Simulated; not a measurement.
# Atoms in Ba

Ba in the cubic space group Pm3̄m; a = 3.817 Å. Cell and atoms were relaxed with PBEsol.

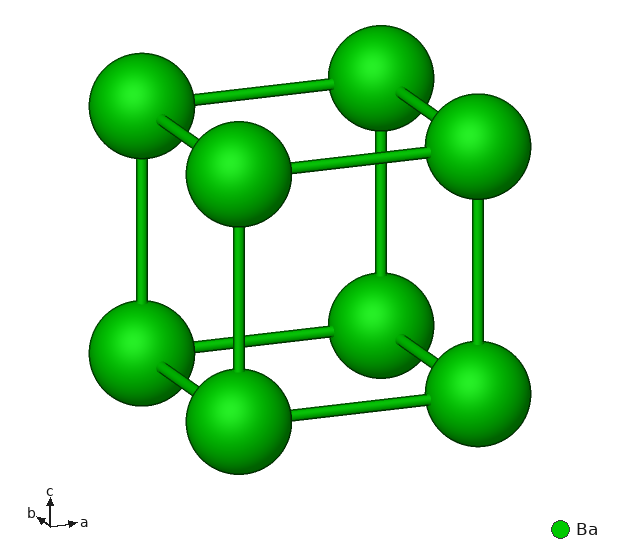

Each Ba has six Ba neighbours, 3.82 Å away, at the corners of a regular octahedron.

The conventional cell holds 1 formula unit in 55.6 Å³, which makes a density of 4.10 g/cm³. This is not the usual form of Ba, which has the space group Im3̄m.

Run time: 8.4 s on 4 threads of Intel Xeon 6975P-C (Granite Rapids), shared host (cell relaxation, PBEsol, Ba, 1 atom, k-mesh 10×10×10, cutoff 420 eV).
